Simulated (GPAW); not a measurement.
# YN (P6_3/mmc): G0W0 on several meshes in GPAW

Wanted: mesh dependence and cost of G0W0 for YN (P6_3/mmc).

Program: GPAW 26.7.0. Level of theory: LDA and many-body steps on it, plane waves. Results are calculated unless marked as measured.

## Step 1: The structure

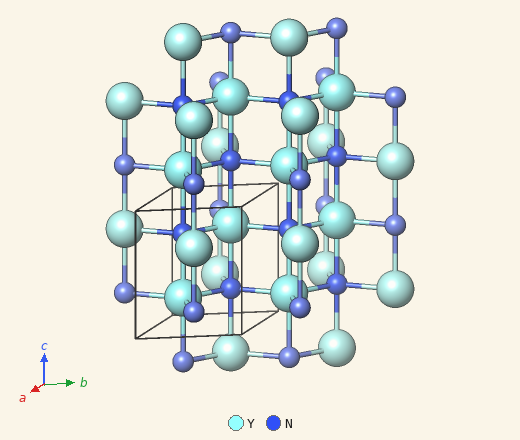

Start, viewed slightly off an axis; yttrium teal, nitrogen blue. 1×2×2 cells are drawn. Some periodic images of atoms are drawn too.

As a file:

```cif
data_structure
_symmetry_space_group_name_H-M 'P 1'
_symmetry_Int_Tables_number 1
_cell_length_a 4.0399
_cell_length_b 4.0399
_cell_length_c 4.9298
_cell_angle_alpha 90.000
_cell_angle_beta 90.000
_cell_angle_gamma 120.000
_cell_volume 69.68
loop_
_atom_site_label
_atom_site_type_symbol
_atom_site_fract_x
_atom_site_fract_y
_atom_site_fract_z
_atom_site_occupancy
Y1 Y 0.33333 0.66667 0.75000 1
Y2 Y 0.66667 0.33333 0.25000 1
N3 N 0.33333 0.66667 0.25000 1
N4 N 0.66667 0.33333 0.75000 1
```

The cell and positions are those that the Materials Project relaxed with its own functionals (PBE, PBE+U or r2SCAN), kept fixed. This is not the form that YN usually takes at ambient conditions.

## Step 2: Empty states on the mesh, 3×3×4 mesh, 244 bands

This step: GPAW 26.7.0; DFT, LDA, plane waves, PAW.

The sums over transitions need many empty states on a uniform mesh; this step solves for them.

Input file run.py:

```python
import json
import numpy as np
from gpaw.mpi import world
from gpaw import GPAW

calc = GPAW('gs.gpw').fixed_density(kpts={'size': (3, 3, 4), 'gamma': True},
    parallel={'domain': 1, 'band': 1},
    txt='nscf.txt')
calc.diagonalize_full_hamiltonian(nbands=244)
calc.write('full.gpw', mode='all')
res = {}
kpts = calc.get_ibz_k_points()
res['kpts'] = kpts
res['eigenvalues'] = [calc.get_eigenvalues(kpt=k) for k in range(len(kpts))]
res['n_electrons'] = calc.get_number_of_electrons()

if world.rank == 0:
    with open('result.json', 'w') as f:
        json.dump(res, f, default=lambda x: x.tolist())
```

Launch:

```console
$ mpirun -n 4 gpaw python run.py
```

Numbers of over 12 decimals in the logs are rounded to 6 here.

The log of the run:

```text
Diagonalizing LCAO Hamiltonian
Converting LCAO to pw mode
convergence criteria:
- Maximum integral of absolute [eigenst]ate change: 4e-08 eV^2 / valence electron
maximum number of iterations: 100

SCF iterations
|iter     |     time |      energy | eigst |  dens |
|iter:   1|  |             | +0.25 |       |
|iter:   2|  |             | -1.27 |       |
|iter:   3|  |             | -2.25 |       |
[...]
|iter:  19|  |             | -7.09 |       |
|iter:  20|  |             | -7.24 |       |
|iter:  21|  |             | -7.50c|       |
SCF steps: 21
  __  _  _
 | _ |_)|_||  |
 |__||  | ||/\| - 26.7.0

Input parameters:
  mode=PW(ecut=600.0),
  convergence={'density': 1e-06, 'bands': -3},
  gpts=array([24, 24, 28]),
  kpts=MonkhorstPack(size=(3, 3, 4), gamma=True),
  maxiter=100,
  nbands=24,
  occupations=Occupations(name='fermi-dirac', width=0.001, fixmagmom=False),
  parallel={'domain': 1, 'band': 1},
  xc=XC(name='LDA')
Matrix size: 2300x2300
# Writing to full.gpw (mode='all')
  [... matrices ...]

timing:  # [seconds]
  Total: 29.927  # ━━━━━━━━━━━━━━━━━━━━━━━━━━━━━━━━━━━━━━━━━━━━━━━━━━━━━━━━━━
```

It took 36 s on 4 MPI ranks of Arm Neoverse V2, shared host; peak memory 2.4 GiB.

This step gave:

- gap: 0.6500 eV
- k of the valence top: 0, 0, 0
- k of the conduction bottom: 0.3333, 0.3333, 0
- least direct gap: 0.9139 eV
- k points computed: 10
- lowest point of the top converged band, above the valence top: 114.0091 eV

On this mesh the gap is 0.650 eV.

## Step 3: 3×3×4

Now the one-shot GW correction: screening in the RPA, then the self-energy of the levels asked for.

This step: G0W0 on LDA, plane waves, PAW.

Input file run.py:

```python
import json
import numpy as np
from gpaw.mpi import world
from gpaw.response.g0w0 import G0W0

gw = G0W0('full.gpw',
    filename='gw',
    kpts=[0, 7],
    bands=(14, 18),
    ecut=78,
    nbands=108,
    integrate_gamma='WS',
    ppa=True)
gw.calculate()
res = {mode: {k: v for k, v in r.items() if k != 'sigma_eskwn'}
       for mode, r in gw.all_results.items()}

if world.rank == 0:
    with open('result.json', 'w') as f:
        json.dump(res, f, default=lambda x: x.tolist())
```

Launch:

```console
$ mpirun -n 4 gpaw python run.py
```

The log of the run:

```text
Using integrator: PointIntegrator
FrequencyGridDescriptor(from 0.000+0.000j to 0.000+27.211j eV, 2 points)
Nonperiodic BCs:  [False False False]
Using integrator: PointIntegrator
FrequencyGridDescriptor(from 0.000+0.000j to 0.000+27.211j eV, 2 points)
Nonperiodic BCs:  [False False False]
  ___  _ _ _
 |   || | | |
 | | || | | |
 |__ ||_____|
 |___|

BZ k-points: Symmetries present (total): 12

  [... matrices ...]
36 k-points: 3 x 3 x 4 Monkhorst-Pack grid + [0.000000,0.000000,1/8]
10 k-points in the irreducible part of the Brillouin zone
       k-points in crystal coordinates                weights
   0:     0.00000000    0.00000000    0.00000000          1/36
   1:     0.00000000    0.00000000    0.25000000          2/36
   2:     0.00000000    0.00000000    0.50000000          1/36
   3:     0.33333333    0.00000000   -0.25000000          6/36
   4:     0.33333333    0.00000000    0.00000000          6/36
   5:     0.33333333    0.00000000    0.25000000          6/36
   6:     0.33333333    0.00000000    0.50000000          6/36
   7:     0.33333333    0.33333333    0.00000000          2/36
   8:     0.33333333    0.33333333    0.25000000          4/36
   9:     0.33333333    0.33333333    0.50000000          2/36

Distributing spins, k-points and bands (1 x 2 x 4) over 4 processes
Number of blocks: 1

Quasi particle states:
k-points (IBZ indices): [0, 7]
Band range: (14, 18)
  [... matrices ...]
Computational parameters:
Plane wave cut-off: 78 eV
Number of bands: 108
Coulomb cutoff: None
Broadening: 0.1 eV

fxc modes: GW
Kernel: RPA
Using Godby-Needs plasmon-pole approximation:
  Fitting energy: i*E0, E0 = 1.000 Hartree
Summing all q:

Calculating screened Coulomb potential
No Coulomb truncation
FrequencyGridDescriptor(from 0.000+0.000j to 0.000+27.211j eV, 2 points)
Removing empty qpoint cache files...

Calculating chi0 body with:
    Ground state adapter containing:
    Number of spins: 1
    Number of kpoints: 36
    Number of irreducible kpoints: 10
    Number of completely occupied states: 16
    Number of partially occupied states: 16
    Occupied states memory: 3.9375 M / cpu

    Linear response parametrization:
    q_c: [0.0, 0.0, 0.0]
    Number of frequency points: 2
    Planewave cutoff: 78.0
    Number of bands: 108
    Number of planewaves: 109
    Broadening (eta): 1e-06
    comm.size: 4
    kncomm.size: 4
    blockcomm.size: 1

    Memory estimate of potentially large arrays:
        chi0_wGG: 0.362579 M / cpu
Integrating chi0 body.

Symmetries of q_c:
    Direct symmetries (Uq -> q): 12
    Indirect symmetries (TUq -> q): 0
In total 12 allowed symmetries.

  [... matrices ...]
10 groups of equivalent kpoints. 72.222222% reduction.

Integral kind: response function
Integrating chi0 head and wings.

Symmetries of q_c:
    Direct symmetries (Uq -> q): 12
    Indirect symmetries (TUq -> q): 0
In total 12 allowed symmetries.

  [... matrices ...]
10 groups of equivalent kpoints. 72.222222% reduction.

Integral kind: response function wings

Calculating chi0 body with:
    Ground state adapter containing:
    Number of spins: 1
    Number of kpoints: 36
    Number of irreducible kpoints: 10
    Number of completely occupied states: 16
    Number of partially occupied states: 16
    Occupied states memory: 3.9375 M / cpu

[... the further q-points ...]

Results:
f:      Occupation numbers
eps:     KS-eigenvalues [eV]
vxc:     KS vxc [eV]
exx:     Exact exchange [eV]
sigma:   Self-energies [eV]
dsigma:  Self-energy derivatives
Z:       Renormalization factors
qp:      QP-energies [eV]

k-point 0 (0): (0.000, 0.000, 0.000)                GW
band       f     eps     vxc     exx   sigma  dsigma       Z      qp
                                                                   GW
  14   1.000   4.979 -16.834 -20.490   3.463  -0.276   0.783   4.828
  15   1.000   6.278 -17.509 -20.281   3.000  -0.289   0.776   6.455
  16   0.000   8.079 -10.224  -5.973  -3.762  -0.219   0.820   8.480
  17   0.000   9.216 -14.147  -8.157  -4.374  -0.227   0.815  10.533

k-point 1 (7): (0.333, 0.333, 0.000)                GW
band       f     eps     vxc     exx   sigma  dsigma       Z      qp
                                                                   GW
  14   1.000   5.081 -16.540 -19.711   3.142  -0.286   0.777   5.058
  15   1.000   6.014 -17.409 -20.146   2.915  -0.289   0.776   6.151
  16   0.000   6.928 -11.911  -7.222  -3.635  -0.218   0.821   7.794
  17   0.000   7.815 -13.418  -8.800  -3.388  -0.234   0.811   8.812
```

It took 25 s on 4 MPI ranks; peak memory 1.3 GiB; 100 s of CPU time.

Numbers from this step:

* G0W0 gap on the points computed: 1.339 eV
* least direct G0W0 gap on the computed points: 1.642 eV
* Z at the valence top: 0.7756
* Z at the conduction bottom: 0.8209
* starting gap on the mesh: 0.6500 eV
* k of the valence top: 0, 0, 0
* k of the conduction bottom: 0.3333, 0.3333, 0

The gap on the mesh goes from 0.65 eV to 1.34 eV, a correction of +0.69 eV.

## Step 4: Empty states on the mesh, 3×3×2 mesh, 118 bands

This step: DFT, LDA, plane waves, PAW.

Input file run.py:

```python
import json
import numpy as np
from gpaw.mpi import world
from gpaw import GPAW

calc = GPAW('gs.gpw').fixed_density(kpts={'size': (3, 3, 2), 'gamma': True},
    nbands=137,
    convergence={'bands': 118},
    txt='nscf.txt')
calc.write('full.gpw', mode='all')
res = {}
kpts = calc.get_ibz_k_points()
res['kpts'] = kpts
res['eigenvalues'] = [calc.get_eigenvalues(kpt=k) for k in range(len(kpts))]
res['n_electrons'] = calc.get_number_of_electrons()

if world.rank == 0:
    with open('result.json', 'w') as f:
        json.dump(res, f, default=lambda x: x.tolist())
```

Launch:

```console
$ mpirun -n 4 gpaw python run.py
```

The log of the run:

```text
Diagonalizing LCAO Hamiltonian
Converting LCAO to pw mode
convergence criteria:
- Maximum integral of absolute [eigenst]ate change: 4e-08 eV^2 / valence electron
maximum number of iterations: 100

SCF iterations
|iter     |     time |      energy | eigst |  dens |
|iter:   1|  |             | +4.11 |       |
|iter:   2|  |             | +2.87 |       |
|iter:   3|  |             | +1.72 |       |
[...]
|iter:  11|  |             | -6.48 |       |
|iter:  12|  |             | -7.10 |       |
|iter:  13|  |             | -7.67c|       |
SCF steps: 13
  __  _  _
 | _ |_)|_||  |
 |__||  | ||/\| - 26.7.0

Input parameters:
  mode=PW(ecut=600.0),
  convergence={'bands': 118},
  gpts=array([24, 24, 28]),
  kpts=MonkhorstPack(size=(3, 3, 2), gamma=True),
  maxiter=100,
  nbands=137,
  occupations=Occupations(name='fermi-dirac', width=0.001, fixmagmom=False),
  parallel={},
  xc=XC(name='LDA')
# Writing to full.gpw (mode='all')
  [... matrices ...]

timing:  # [seconds]
  Total: 0.038  # ━━━━━━━━━━━━━━━━━━━━━━━━━━━━━━━━━━━━━━━━━━━━━━━━━━━━━━━━━━━
```

Wall time 13 s (4 MPI ranks); peak memory 0.76 GiB.

Numbers from this step:

| Quantity | Value |
| --- | --- |
| gap | 0.6500 eV |
| k of the valence top | 0, 0, 0 |
| k of the conduction bottom | 0.3333, 0.3333, 0 |
| least direct gap | 0.9139 eV |
| k points computed | 6 |
| lowest point of the top converged band, above the valence top | 64.1497 eV |

On this mesh the gap is 0.650 eV.

## Step 5: 3×3×2

This step: G0W0 on LDA, plane waves, PAW.

Input file run.py:

```python
import json
import numpy as np
from gpaw.mpi import world
from gpaw.response.g0w0 import G0W0

gw = G0W0('full.gpw',
    filename='gw',
    kpts=[0, 4],
    bands=(14, 18),
    ecut=78,
    nbands=108,
    integrate_gamma='WS',
    ppa=True)
gw.calculate()
res = {mode: {k: v for k, v in r.items() if k != 'sigma_eskwn'}
       for mode, r in gw.all_results.items()}

if world.rank == 0:
    with open('result.json', 'w') as f:
        json.dump(res, f, default=lambda x: x.tolist())
```

Launch:

```console
$ mpirun -n 4 gpaw python run.py
```

The log of the run:

```text
Using integrator: PointIntegrator
FrequencyGridDescriptor(from 0.000+0.000j to 0.000+27.211j eV, 2 points)
Nonperiodic BCs:  [False False False]
Using integrator: PointIntegrator
FrequencyGridDescriptor(from 0.000+0.000j to 0.000+27.211j eV, 2 points)
Nonperiodic BCs:  [False False False]
  ___  _ _ _
 |   || | | |
 | | || | | |
 |__ ||_____|
 |___|

BZ k-points: Symmetries present (total): 12

  [... matrices ...]
18 k-points: 3 x 3 x 2 Monkhorst-Pack grid + [0.000000,0.000000,1/4]
6 k-points in the irreducible part of the Brillouin zone
       k-points in crystal coordinates                weights
   0:     0.00000000    0.00000000    0.00000000          1/18
   1:     0.00000000    0.00000000    0.50000000          1/18
   2:     0.33333333    0.00000000    0.00000000          6/18
   3:     0.33333333    0.00000000    0.50000000          6/18
   4:     0.33333333    0.33333333    0.00000000          2/18
   5:     0.33333333    0.33333333    0.50000000          2/18

Distributing spins, k-points and bands (1 x 2 x 4) over 4 processes
Number of blocks: 1

Quasi particle states:
k-points (IBZ indices): [0, 4]
Band range: (14, 18)
  [... matrices ...]
Computational parameters:
Plane wave cut-off: 78 eV
Number of bands: 108
Coulomb cutoff: None
Broadening: 0.1 eV

fxc modes: GW
Kernel: RPA
Using Godby-Needs plasmon-pole approximation:
  Fitting energy: i*E0, E0 = 1.000 Hartree
Summing all q:

Calculating screened Coulomb potential
No Coulomb truncation
FrequencyGridDescriptor(from 0.000+0.000j to 0.000+27.211j eV, 2 points)
Removing empty qpoint cache files...

Calculating chi0 body with:
    Ground state adapter containing:
    Number of spins: 1
    Number of kpoints: 18
    Number of irreducible kpoints: 6
    Number of completely occupied states: 16
[...]
q_c: [0.0, 0.0, 0.0]
    Number of frequency points: 2
    Planewave cutoff: 78.0
    Number of bands: 108
    Number of planewaves: 109
    Broadening (eta): 1e-06
    comm.size: 4
    kncomm.size: 4
    blockcomm.size: 1

    Memory estimate of potentially large arrays:
        chi0_wGG: 0.362579 M / cpu
Integrating chi0 body.

Symmetries of q_c:
    Direct symmetries (Uq -> q): 12
    Indirect symmetries (TUq -> q): 0
In total 12 allowed symmetries.

  [... matrices ...]
6 groups of equivalent kpoints. 66.666667% reduction.

Integral kind: response function
Integrating chi0 head and wings.

Symmetries of q_c:
    Direct symmetries (Uq -> q): 12
    Indirect symmetries (TUq -> q): 0
In total 12 allowed symmetries.

  [... matrices ...]
6 groups of equivalent kpoints. 66.666667% reduction.

Integral kind: response function wings

Calculating chi0 body with:
    Ground state adapter containing:
    Number of spins: 1
    Number of kpoints: 18
    Number of irreducible kpoints: 6
    Number of completely occupied states: 16
    Number of partially occupied states: 16
    Occupied states memory: 3.9375 M / cpu

[... the further q-points ...]

Results:
f:      Occupation numbers
eps:     KS-eigenvalues [eV]
vxc:     KS vxc [eV]
exx:     Exact exchange [eV]
sigma:   Self-energies [eV]
dsigma:  Self-energy derivatives
Z:       Renormalization factors
qp:      QP-energies [eV]

k-point 0 (0): (0.000, 0.000, 0.000)                GW
band       f     eps     vxc     exx   sigma  dsigma       Z      qp
                                                                   GW
  14   1.000   4.979 -16.834 -20.586   3.624  -0.299   0.770   4.881
  15   1.000   6.278 -17.509 -20.437   3.208  -0.299   0.770   6.494
  16   0.000   8.079 -10.224  -5.943  -3.869  -0.225   0.816   8.415
[...]
k-point 1 (4): (0.333, 0.333, 0.000)                GW
band       f     eps     vxc     exx   sigma  dsigma       Z      qp
                                                                   GW
[...]
16   0.000   6.928 -11.911  -7.043  -3.872  -0.225   0.816   7.741
  17   0.000   7.815 -13.418  -8.812  -3.453  -0.239   0.807   8.745
```

Run time: 11 s. Hardware: 4 MPI ranks; peak memory 1.2 GiB.

This step gave:

| Quantity | Value |
| --- | --- |
| G0W0 gap on the points computed | 1.247 eV |
| least direct G0W0 gap on the computed points | 1.567 eV |
| Z at the valence top | 0.7699 |
| Z at the conduction bottom | 0.8162 |
| starting gap on the mesh | 0.6500 eV |
| k of the valence top | 0, 0, 0 |
| k of the conduction bottom | 0.3333, 0.3333, 0 |

Against G0W0 in GPAW (3×3×4 mesh, 108 bands, screening to 78 eV, Godby-Needs plasmon pole), the gap moves by −0.091 eV.

## Step 6: The runs together

Times are wall times on 4 MPI ranks of Arm Neoverse V2, shared host, good to a factor of about two.

| run | mesh | bands | screening cutoff (eV) | DFT gap (eV) | gap on the mesh (eV) | direct (eV) | time |
| --- | --- | --- | --- | --- | --- | --- | --- |
| 3×3×4 | 3×3×4 | 108 | 78 | 0.650 | 1.339 | 1.642 | 25 s |
| 3×3×2 | 3×3×2 | 108 | 78 | 0.650 | 1.247 | 1.567 | 11 s |

## Step 7: Outcome

| Item | Value |
| --- | --- |
| 3×3×4 | 1.339 eV |
| 3×3×2 | 1.247 eV |
| known limits | not at the basis limit; no spin-orbit coupling; coarse k mesh |

**Reading.** 3×3×2: −0.091 eV against 3×3×4. Bands and cutoff are finite, so the gap is not at the basis limit. The miss can reach some tenths of an eV and take either sign; the mesh is an error of its own. These stock PAW sets were not made for GW. In the G0W0 runs levels were corrected at 2 k points alone, so a gap called «on the mesh» is the least over those, and an edge elsewhere would be missed. The 3×3×4 mesh is coarse for this cell, which bears on the long-range parts of exchange and screening. The many-body steps are scalar-relativistic: spin-orbit coupling is not in them.

[Paths, hosts, dates, memory and timing lines, banners, echoed tables and standing remarks are left out of the program output.]

[Logs are printed without paths, hosts, clocks, repeated set-up lines and the standing remarks that a program may print on its own settings, such as how far it seeks lower states.]

[Runs of the session that timed out or met a known fault of the program may be left out.]

[Hosts, paths, dates, database ids (printed as entryN), source tags and the programs' standing remarks are cut or masked in the printed files.]
